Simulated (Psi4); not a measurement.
**SVWN5/def2-SVP run of C3H8 (propane)**

What is the energy change on altering one bond length of C3H8 (propane) at SVWN5/def2-SVP? 

The results are computed with Psi4 1.11.

1 further run of the same task is left out (set aside as unsound or not needed).

**What was measured.**

NIST CCCBDB quotes, for the gas: dipole moment 0.08 D.

The runs below are set against these values where they give the same quantity.

## Step 1: The molecule

C3H8 has 11 atoms, charge 0, and is taken as a singlet. SMILES: `CCC`. The coordinates come from a PBE0-D4/def2-TZVP relaxation.

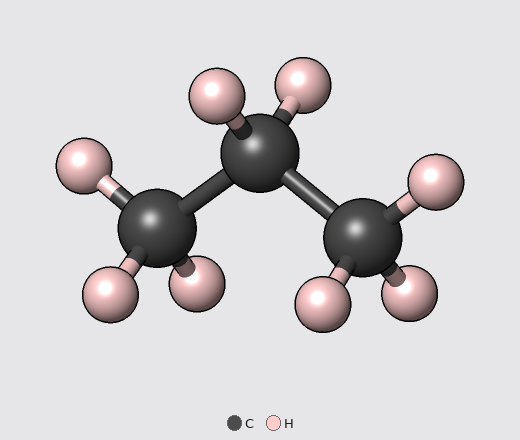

The structure, seen from a chosen angle (carbon dark grey, hydrogen pink).

## Step 2: The energy at SVWN5/def2-SVP

c3h8.dat reads:

```
memory 1600 mb

molecule {
  0 1
  C     -1.57319700     1.36872863    -1.24438465
  C     -0.23432604     0.34978831     1.08205718
  C      1.74667386    -1.62781008     0.44314078
  H     -2.53298890    -0.14626480    -2.27201772
  H     -0.23111351     2.24688436    -2.54848465
  H     -2.98897981     2.78772398    -0.74984333
  H      0.65573497     1.91259181     2.10647771
  H     -1.62705419    -0.46241598     2.37992108
  H      2.68908028    -2.33910300     2.13690230
  H      3.19873941    -0.84810908    -0.80445641
  H      0.89761991    -3.24220311    -0.52950126
  units au
  symmetry c1
}

set {
  basis                def2-SVP
  puream               true
  e_convergence        1e-09
  d_convergence        1e-08
  scf_type             pk
  dft_radial_points    99
  dft_spherical_points 590
}

e, wfn = energy('scf', dft_functional={"name": "SVWN5", "x_functionals": {"LDA_X": {}}, "c_functionals": {"LDA_C_VWN": {}}}, return_wfn=True)
oeprop(wfn, 'MAYER_INDICES', 'MULLIKEN_CHARGES', 'QUADRUPOLE')
```

The run is started by

```bash
psi4 c3h8.dat c3h8.out -n 1
```

c3h8.out, cut to the lines that bear on the results:

```text
[...]
  Running in c1 symmetry.
[...]
  Nuclear repulsion =   82.789000606146487
[...]
  Multiplicity = 1
[...]
  Nalpha       = 13
  Nbeta        = 13
[...]
    Number of basis functions: 82
[...]
   @RKS iter   1:  -117.29255563503311    1.28414e-01   1.26005e-02 DIIS/ADIIS
[...]
   @RKS iter  11:  -117.89199764413758   -4.83169e-13   5.56256e-09 DIIS
[...]
    Orbital Energies [Eh]
    ---------------------
    Doubly Occupied:
       1A     -9.776944     2A     -9.768779     3A     -9.768732
       4A     -0.697492     5A     -0.601043     6A     -0.512296
       7A     -0.407909     8A     -0.390011     9A     -0.353531
      10A     -0.331544    11A     -0.296256    12A     -0.292846
      13A     -0.278723
[...]
  @RKS Final Energy:  -117.89199764413758
   => Energetics <=
    Nuclear Repulsion Energy =             82.7890006061464874
    One-Electron Energy =                -322.0558233541457867
    Two-Electron Energy =                 139.4112841316759273
    DFT Exchange-Correlation Energy =     -18.0364590278142032
    Empirical Dispersion Energy =           0.0000000000000000
    VV10 Nonlocal Energy =                  0.0000000000000000
    Total Energy =                       -117.8919976441375752
[...]
 Multipole Moments:
 ------------------------------------------------------------------------------------
     Multipole            Electronic (a.u.)      Nuclear  (a.u.)        Total (a.u.)
 ------------------------------------------------------------------------------------
 L = 1.  Multiply by 2.5417464519 to convert [e a0] to [Debye]
 Dipole X            :         -0.0953716            0.0905075           -0.0048641
 Dipole Y            :          0.1421241           -0.1348804            0.0072437
 Dipole Z            :          0.4397316           -0.4174067            0.0223249
 Magnitude           :                                                    0.0239694
 L = 2.  Multiply by 1.3450342976 to convert [e a0^2] to [Debye ang]
 Quadrupole XX       :        -86.4071695           70.2306700          -16.1764995
 Quadrupole XY       :         49.0472132          -48.8540549            0.1931582
[...]
  Mulliken Charges: (a.u.)
   Center  Symbol    Alpha    Beta     Spin     Total
       1     C     3.07354  3.07354  0.00000 -0.14707
       2     C     3.06994  3.06994  0.00000 -0.13988
       3     C     3.07357  3.07357  0.00000 -0.14713
       4     H     0.47310  0.47310  0.00000  0.05381
       5     H     0.47310  0.47310  0.00000  0.05380
       6     H     0.47161  0.47161  0.00000  0.05677
       7     H     0.47368  0.47368  0.00000  0.05265
       8     H     0.47368  0.47368  0.00000  0.05265
       9     H     0.47161  0.47161  0.00000  0.05679
      10     H     0.47310  0.47310  0.00000  0.05381
      11     H     0.47309  0.47309  0.00000  0.05381
[...]
```

It took 10 s on 1 thread of Intel Xeon Platinum 8559C (Emerald Rapids), shared host; peak memory 0.66 GiB.

## Step 3: The distorted shape: energy and forces at SVWN5/def2-SVP

c3h8.in reads:

```
memory 1600 mb

molecule {
  0 1
  C
  C 1 r2
  C 2 r3 1 a3
  H 1 r4 2 a4 3 d4
  H 1 r5 4 a5 2 d5
  H 1 r6 4 a6 5 d6
  H 2 r7 1 a7 4 d7
  H 2 r8 7 a8 3 d8
  H 3 r9 2 a9 8 d9
  H 3 r10 9 a10 2 d10
  H 3 r11 9 a11 10 d11

  r2 = 1.519314
  r3 = 1.519344
  a3 = 112.6986
  r4 = 1.093802
  a4 = 111.05526
  d4 = 59.74967
  r5 = 1.093878
  a5 = 107.40934
  d5 = 121.6069
  r6 = 1.9666
  a6 = 107.72339
  d6 = 115.78993
  r7 = 1.095282
  a7 = 109.48846
  d7 = -178.14341
  r8 = 1.095259
  a8 = 105.98003
  d8 = 117.98955
  r9 = 1.092581
  a9 = 111.69513
  d9 = -57.87864
  r10 = 1.093865
  a10 = 107.72405
  d10 = 122.20698
  r11 = 1.093899
  a11 = 107.7232
  d11 = 115.58275
  symmetry c1
}

set {
  basis def2-SVP
  puream true
  e_convergence 1e-09
  d_convergence 1e-08
  scf_type pk
  dft_radial_points 99
  dft_spherical_points 590
}

result, w = gradient("scf", dft_functional={"name": "SVWN5", "x_functionals": {"LDA_X": {}}, "c_functionals": {"LDA_C_VWN": {}}}, return_wfn=True)
```

The run is started by

```bash
psi4 -n 1 c3h8.in c3h8.out
```

c3h8.out, cut to the lines that bear on the results:

```text
[...]
  Running in c1 symmetry.
[...]
  Nuclear repulsion =   80.637678701177663
[...]
  Multiplicity = 1
[...]
  Nalpha       = 13
  Nbeta        = 13
[...]
    Number of basis functions: 82
[...]
   @RKS iter   1:  -116.98126637341608    2.54017e-01   1.36278e-02 DIIS/ADIIS
[...]
   @RKS iter  12:  -117.77551735282618   -4.32721e-11   6.42874e-09 DIIS
[...]
    Orbital Energies [Eh]
    ---------------------
    Doubly Occupied:
       1A     -9.820641     2A     -9.787897     3A     -9.782015
       4A     -0.706072     5A     -0.598543     6A     -0.516712
       7A     -0.417964     8A     -0.381467     9A     -0.354066
      10A     -0.342719    11A     -0.305076    12A     -0.287719
      13A     -0.240838
[...]
  @RKS Final Energy:  -117.77551735282618
   => Energetics <=
    Nuclear Repulsion Energy =             80.6376787011776628
    One-Electron Energy =                -317.5061522144943638
    Two-Electron Energy =                 136.9582854428667247
    DFT Exchange-Correlation Energy =     -17.8653292823762122
    Empirical Dispersion Energy =           0.0000000000000000
    VV10 Nonlocal Energy =                  0.0000000000000000
    Total Energy =                       -117.7755173528261849
[...]
  -Total Gradient:
     Atom            X                  Y                   Z
    ------   -----------------  -----------------  -----------------
       1       -0.000070455200    -0.043619246900    -0.007745872924
       2       -0.000008685348    -0.002254793616     0.016420633964
       3        0.000015482652    -0.010447379957     0.010835380228
       4        0.012471129310    -0.005092817178     0.009342303655
       5       -0.012435273703    -0.005106121284     0.009325012338
       6        0.000033446117     0.065860849874    -0.024985725832
       7       -0.008983244778    -0.005485997891    -0.004003476560
       8        0.008994518865    -0.005496186680    -0.004009754619
       9        0.000001938393    -0.001438247975    -0.011352905504
      10       -0.009395520948     0.006546367304     0.003088485664
      11        0.009376662397     0.006533802037     0.003085618845
[...]
```

Run time: 14 s. Hardware: 1 thread of Intel Xeon Platinum 8559C (Emerald Rapids), shared host; peak memory 0.66 GiB.

## Step 4: Results

Level: SVWN5/def2-SVP.

| quantity | value |
| --- | --- |
| first shape: total energy | -117.89200 Eh |
| first shape: dipole moment | 0.06 D |
| first shape: HOMO energy | -7.58 eV |
| first shape: LUMO energy | 0.97 eV |
| first shape: HOMO–LUMO gap | 8.55 eV |
| distorted shape: total energy | -117.77552 Eh |
| distorted shape: dipole moment | 1.18 D |
| distorted shape: HOMO energy | -6.55 eV |
| distorted shape: LUMO energy | -2.36 eV |
| distorted shape: HOMO–LUMO gap | 4.19 eV |
| distorted shape: largest force on an atom | 3.622 eV/Å |
| energy change with the C1–H6 bond stretched from 1.093 to 1.967 Å | 3.170 eV |

In words: With the C1–H6 bond stretched from 1.093 to 1.967 Å the energy rises by 3.17 eV (306 kJ/mol). The first shape isn't relaxed at this level, so the change isn't measured from a minimum. A restricted reference can't describe the breaking bond well at this length. Mulliken charges (first shape) run from -0.15 on C3 to +0.06 on H9. Experiment gives 0.08 D for the dipole moment (NIST CCCBDB), so the computed value is 0.02 D (24 %) too low.
